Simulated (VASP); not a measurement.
# A vacancy on the Al site in TiAl3

Aim: the formation energy and local structure of a vacancy on the Al site in TiAl3. The start is a computed cell from the Materials Project.

Program: VASP 6.6.1. Level of theory: LDA; plane waves and PAW (Ti, Al), in the first sound run; inputs show where later runs differ. Results are calculated unless marked as measured.

**1. The host crystal**

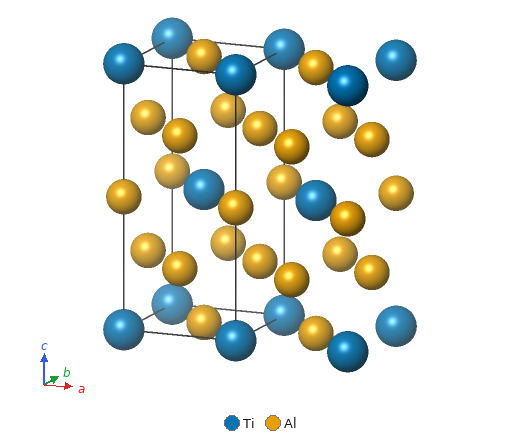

The cell as given, slightly off an axis (titanium blue, aluminium orange). 2×1×1 cells are drawn. This picture shows the conventional cell, with its axes. Some periodic images of atoms are drawn too.

As a file:

```cif
data_structure
_symmetry_space_group_name_H-M 'I4/mmm'
_symmetry_Int_Tables_number 139
_cell_length_a 3.8222
_cell_length_b 3.8222
_cell_length_c 8.5613
_cell_angle_alpha 90.000
_cell_angle_beta 90.000
_cell_angle_gamma 90.000
_cell_volume 125.08
loop_
_atom_site_label
_atom_site_type_symbol
_atom_site_symmetry_multiplicity
_atom_site_Wyckoff_symbol
_atom_site_fract_x
_atom_site_fract_y
_atom_site_fract_z
_atom_site_occupancy
Ti1 Ti 2 a 0.00000 0.00000 0.00000 1
Al1 Al 4 d 0.50000 0.00000 0.25000 1
Al2 Al 2 b 0.50000 0.50000 0.00000 1
```

**2. Relaxing the host crystal**

First cell and atoms are relaxed at a raised cutoff, so that later runs start from this functional's own cell.

INCAR reads:

```
SYSTEM = TiAl3
PREC = Accurate
ENCUT = 350
EDIFF = 1E-06
NELM = 120
ISMEAR = 1
SIGMA = 0.15
LREAL = .FALSE.
ALGO = Normal
GGA = CA
NBANDS = 12
LASPH = .TRUE.
LORBIT = 11
LWAVE = .FALSE.
LCHARG = .FALSE.
KPAR = 4
IBRION = 2
NSW = 40
ISIF = 3
EDIFFG = -0.02
POTIM = 0.4
```

POSCAR reads:

```
TiAl3
1.0
   -1.9111067713      1.9111067713      4.2806687947
    1.9111067713     -1.9111067713      4.2806687947
    1.9111067713      1.9111067713     -4.2806687947
Ti Al
1 3
Direct
    0.0000000000      0.0000000000      0.0000000000
    0.2500000000      0.7500000000      0.5000000000
    0.7500000000      0.2500000000      0.5000000000
    0.5000000000      0.5000000000      0.0000000000
```

KPOINTS reads:

```
Automatic mesh
0
Gamma
9 9 9
0 0 0
```

Potentials, in the order of the species: Ti and Al (LDA family, release 64).

Launch:

```console
$ mpirun -np 4 vasp_std
```

The program printed:

```text
[banner, memory and clock lines left out]
running    4 mpi-ranks, on    1 nodes
 distrk:  each k-point on    1 cores,    4 groups
 distr:  one band on    1 cores,    1 groups

 POSCAR found type information on POSCAR TiAl
 POSCAR found :  2 types and       4 ions
 LDA part: xc-table for (Slater(with rela. corr.)+CA(PZ))
 , standard interpolation
 POSCAR, INCAR and KPOINTS ok, starting setup
 FFT: planning ... GRIDC
 FFT: planning ... GRID_SOFT
 FFT: planning ... GRID
 WAVECAR not read
 entering main loop
       N       E                     dE             d eps       ncg     rms          rms(c)
DAV:   1     0.184641240199E+02    0.18464E+02   -0.37574E+03  1816   0.629E+02
DAV:   2    -0.223607792053E+02   -0.40825E+02   -0.38007E+02  1844   0.126E+02
DAV:   3    -0.246094251640E+02   -0.22486E+01   -0.21401E+01  2588   0.284E+01
DAV:   4    -0.246509123242E+02   -0.41487E-01   -0.41402E-01  2220   0.386E+00
DAV:   5    -0.246515811748E+02   -0.66885E-03   -0.66876E-03  2380   0.507E-01    0.136E+01
DAV:   6    -0.234261526495E+02    0.12254E+01   -0.17602E+01  2700   0.311E+01    0.503E+00
DAV:   7    -0.229011013163E+02    0.52505E+00   -0.68543E+00  2708   0.246E+01    0.458E+00
DAV:   8    -0.227641073796E+02    0.13699E+00   -0.86739E-01  2716   0.885E+00    0.118E+00
DAV:   9    -0.227441488343E+02    0.19959E-01   -0.16485E-01  2704   0.383E+00    0.297E-01
DAV:  10    -0.227428497420E+02    0.12991E-02   -0.53432E-03  2728   0.653E-01    0.665E-02
DAV:  11    -0.227428148218E+02    0.34920E-04   -0.31190E-04  2816   0.144E-01    0.259E-02
DAV:  12    -0.227428120884E+02    0.27334E-05   -0.22687E-05  2568   0.383E-02    0.662E-03
DAV:  13    -0.227428119785E+02    0.10987E-06   -0.26965E-06  2276   0.152E-02
   1 F= -.22742812E+02 E0= -.22743236E+02  d E =-.227428E+02
 curvature:   0.00 expect dE= 0.000E+00 dE for cont linesearch  0.000E+00
 trial: gam= 0.00000 g(F)=  0.111E-49 g(S)=  0.569E-01 ort = 0.000E+00 (trialstep = 0.100E+01)
 search vector abs. value=  0.569E-01
 bond charge predicted
       N       E                     dE             d eps       ncg     rms          rms(c)
DAV:   1    -0.227718322039E+02   -0.29020E-01   -0.57714E-01  1828   0.750E+00    0.126E+00
DAV:   2    -0.227674905074E+02    0.43417E-02   -0.32634E-02  2380   0.182E+00    0.418E-01
DAV:   3    -0.227653104616E+02    0.21800E-02   -0.15682E-02  2684   0.116E+00    0.462E-01
DAV:   4    -0.227640713224E+02    0.12391E-02   -0.24400E-03  2588   0.507E-01    0.551E-02
DAV:   5    -0.227640548645E+02    0.16458E-04   -0.57687E-05  2104   0.591E-02    0.297E-02
DAV:   6    -0.227640543578E+02    0.50665E-06   -0.29033E-06  2228   0.114E-02
   2 F= -.22764054E+02 E0= -.22764395E+02  d E =-.212424E-01
 trial-energy change:   -0.021242  1 .order   -0.020551   -0.056937    0.015835
 step:   0.7918(harm=  0.7824)  dis= 0.00000  next Energy=   -22.765697 (dE=-0.229E-01)
 bond charge predicted
       N       E                     dE             d eps       ncg     rms          rms(c)
DAV:   1    -0.227660882329E+02   -0.20334E-02   -0.24886E-02  1840   0.155E+00    0.269E-01
DAV:   2    -0.227659088849E+02    0.17935E-03   -0.15186E-03  2408   0.395E-01    0.910E-02
DAV:   3    -0.227658055677E+02    0.10332E-03   -0.74409E-04  2656   0.251E-01    0.100E-01
DAV:   4    -0.227657507078E+02    0.54860E-04   -0.10599E-04  2564   0.105E-01    0.115E-02
DAV:   5    -0.227657500460E+02    0.66180E-06   -0.21512E-06  2020   0.111E-02
   3 F= -.22765750E+02 E0= -.22766108E+02  d E =-.229381E-01
 curvature:  -0.39 expect dE=-0.758E-05 dE for cont linesearch -0.201E-06
 trial: gam= 0.00335 g(F)=  0.199E-49 g(S)=  0.194E-04 ort =-0.171E-03 (trialstep = 0.958E+00)
 search vector abs. value=  0.189E-04
 reached required accuracy - stopping structural energy minimisation
```

Elapsed: 40 s, on 4 MPI ranks of AMD EPYC 7R43, shared host; peak memory 0.58 GiB; 2.6 min of CPU time.

Lines that name or quote the potential files are left out of all logs, and their timing lines are given in words.

OUTCAR, selected parts (step 2):

```text
ion  position               nearest neighbor table
   1  0.000  0.000  0.000-   4 2.70   4 2.70   4 2.70   4 2.70   3 2.87   2 2.87   3 2.87   2 2.87
                             3 2.87   3 2.87   2 2.87   2 2.87
   2  0.250  0.750  0.500-   3 2.70   3 2.70   3 2.70   3 2.70   4 2.87   1 2.87   4 2.87   4 2.87
                             1 2.87   1 2.87   4 2.87   1 2.87
   3  0.750  0.250  0.500-   2 2.70   2 2.70   2 2.70   2 2.70   4 2.87   1 2.87   4 2.87   1 2.87
                             4 2.87   4 2.87   1 2.87   1 2.87
   4  0.500  0.500  0.000-   1 2.70   1 2.70   1 2.70   1 2.70   3 2.87   2 2.87   3 2.87   3 2.87
                             2 2.87   2 2.87   3 2.87   2 2.87

  LATTYP: Found a body centered tetragonal cell.
 ALAT       =     3.8222135426
 C/A-ratio  =     2.2398899208

 Subroutine GETGRP returns: Found 16 space group operations
 (whereof 16 operations were pure point group operations)

The static configuration has the point symmetry D_4h.

 Found     75 irreducible k-points:

   k-points           NKPTS =     75   k-points in BZ     NKDIM =     75   number of bands    NBANDS=     12

   dimension x,y,z NGX =    32 NGY =   32 NGZ =   32
   dimension x,y,z NGXF=    64 NGYF=   64 NGZF=   64

   ENCUT  =  350.0 eV  25.72 Ry    5.07 a.u.   7.72  7.72  7.72*2*pi/ulx,y,z

   NELECT =      13.0000    total number of electrons

 k-points in reciprocal lattice and weights: Automatic mesh
   0.00000000  0.00000000  0.00000000       0.001
   0.11111111  0.00000000  0.00000000       0.011
   0.22222222  0.00000000  0.00000000       0.011
   0.33333333 -0.00000000  0.00000000       0.011
   0.44444444  0.00000000  0.00000000       0.011
   0.11111111  0.11111111  0.00000000       0.011
   0.22222222  0.11111111  0.00000000       0.022
   0.33333333  0.11111111  0.00000000       0.022
   0.44444444  0.11111111  0.00000000       0.022
[...]
-0.44444444  0.44444444  0.44444444       0.005
  -0.44444444 -0.44444444  0.44444444       0.003

 average (electrostatic) potential at core
       1 -22.6892       2 -70.8404       3 -70.8404       4 -70.9258

 E-fermi :   6.9673

 k-point     1 :       0.0000    0.0000    0.0000
  band No.  band energies     occupation
    ...
      2       4.0741      2.00000
      3       4.3476      2.00000
      4       5.5045      2.00000
      5       5.7279      2.00000
      6       5.7279      2.00000
      7       7.8240     -0.00000
      8       8.8382     -0.00000
      9       8.8382     -0.00000
     10       9.2821     -0.00000
     11       9.6298     -0.00000
    ...

 k-point     2 :       0.1111    0.0000    0.0000
  band No.  band energies     occupation
    ...
      2       3.5575      2.00000
      3       4.7461      2.00000
      4       5.2326      2.00000
      5       5.5523      2.00000
      6       5.8245      2.00000
      7       7.3965     -0.00040
      8       8.4407     -0.00000
      9       9.0909     -0.00000
     10       9.3388     -0.00000
     11      10.0147      0.00000
    ...

 k-point     3 :       0.2222    0.0000    0.0000
  band No.  band energies     occupation
    ...
      3       3.9762      2.00000
      4       4.9758      2.00000
      5       5.9540      2.00000
      6       6.0489      2.00000
      7       6.9114      1.58427
      8       8.0641     -0.00000
      9       9.0380     -0.00000
     10       9.8305     -0.00000
     11      10.5017      0.00000
     12      11.3007      0.00000

  Total       -0.0111335     -0.0111335      0.0420160      0.0000000      0.0000000      0.0000000
  in kB       -0.2945597     -0.2945597      1.1116253      0.0000000      0.0000000      0.0000000
  external PRESSURE =       0.1741686 kB  Pullay stress =       0.0000000 kB

  energy-cutoff  :      350.00
  volume of cell :       60.56
      direct lattice vectors                 reciprocal lattice vectors
    -1.889366927  1.889366927  4.241060846     0.000000000  0.264638908  0.117895031
     1.889366927 -1.889366927  4.241060846     0.264638908  0.000000000  0.117895031
     1.889366927  1.889366927 -4.241060846     0.264638908  0.264638908  0.000000000

 POSITION                                       TOTAL-FORCE (eV/Angst)
 -----------------------------------------------------------------------------------
      0.00000      0.00000      0.00000        -0.000000     -0.000000      0.000000
      1.88937     -0.00000      2.12053         0.000000     -0.000000      0.000000
     -0.00000      1.88937      2.12053         0.000000      0.000000     -0.000000
      0.00000      0.00000      4.24106        -0.000000     -0.000000      0.000000
 -----------------------------------------------------------------------------------
    total drift:                                0.000000     -0.000000     -0.000000

  FREE ENERGIE OF THE ION-ELECTRON SYSTEM (eV)
  ---------------------------------------------------
  free  energy   TOTEN  =       -22.7657500460 eV

  energy  without entropy=      -22.7668248382  energy(sigma->0) =      -22.76610831

 reached required accuracy - stopping structural energy minimisation

 total charge
# of ion       s       p       d       tot
------------------------------------------
    1        0.415   0.586   2.683   3.685
    2        0.418   0.427   0.000   0.845
    3        0.418   0.427   0.000   0.845
    4        0.458   0.393   0.000   0.851
--------------------------------------------------
tot          1.710   1.833   2.683   6.226

[... 3 further parts left out ...]
```

This run has no spin polarisation. Its electron count is odd, so without a moment it is a metal by construction. The data set Ti keeps the semicore shell frozen, which is cheaper and a little less accurate. The run keeps the 16 symmetry operations of its start, so it cannot find a distortion of lower symmetry.

The steps of the relaxation:

```tsv
step	energy less that of the first step (eV)	largest force (eV/Å)	pressure (GPa)	volume (Å³)
1	0.0000	0.0000	-3.58	62.54
2	-0.0212	0.0000	1.04	60.04
3	-0.0229	0.0000	0.02	60.56
```

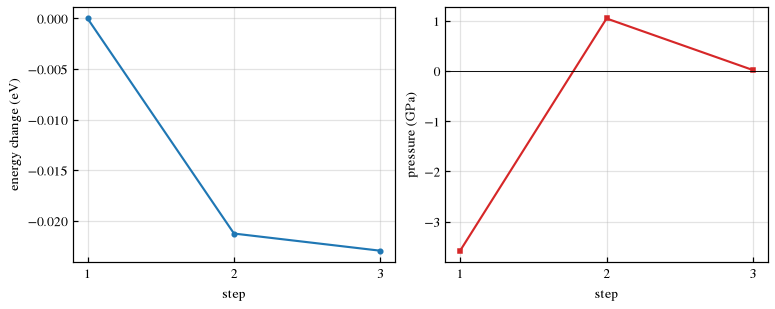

Energy and pressure along the relaxation.

```tsv
conventional cell, symmetrised	before	after	change
a (Å)	3.822	3.779	-1.1 %
b (Å)	3.822	3.779	-1.1 %
c (Å)	8.561	8.482	-0.9 %
volume (Å³/atom)	15.63	15.14	-3.2 %
```

The relaxed structure:

```cif
data_structure
_symmetry_space_group_name_H-M 'P 1'
_symmetry_Int_Tables_number 1
_cell_length_a 5.0126
_cell_length_b 5.0126
_cell_length_c 5.0126
_cell_angle_alpha 135.713
_cell_angle_beta 135.713
_cell_angle_gamma 64.424
_cell_volume 60.56
loop_
_atom_site_label
_atom_site_type_symbol
_atom_site_fract_x
_atom_site_fract_y
_atom_site_fract_z
_atom_site_occupancy
Ti1 Ti 0.00000 0.00000 0.00000 1
Al2 Al 0.25000 0.75000 0.50000 1
Al3 Al 0.75000 0.25000 0.50000 1
Al4 Al 0.50000 0.50000 0.00000 1
```

Numbers from this step:

| Item | Value |
| --- | --- |
| electronic cycles | 24 |
| electrons | 13 |
| free energy (TOTEN) | -22.77 eV |
| energy at zero smearing | -22.77 eV |
| Fermi energy | 6.967 eV |
| metallic | yes |

The run ended after 3 ionic steps, 0.023 eV below its first step, once forces and stress met EDIFFG = -0.02.

(Continued in part 2 of 5.)

[Lines on the potential files, build, host, timing and source positions are cut from VASP's logs without a mark.]

[Logs are printed without paths, hosts, clocks, repeated set-up lines and the standing remarks that a program may print on its own settings, such as how far it seeks lower states.]

[Hosts, paths, dates, database ids (printed as entryN), source tags and the programs' standing remarks are cut or masked in the printed files.]

[Runs that stopped without an error message from VASP are left out.]

[In band tables of VASP the shares of atoms and orbitals are scaled to a sum of 1 inside the atoms' spheres.]
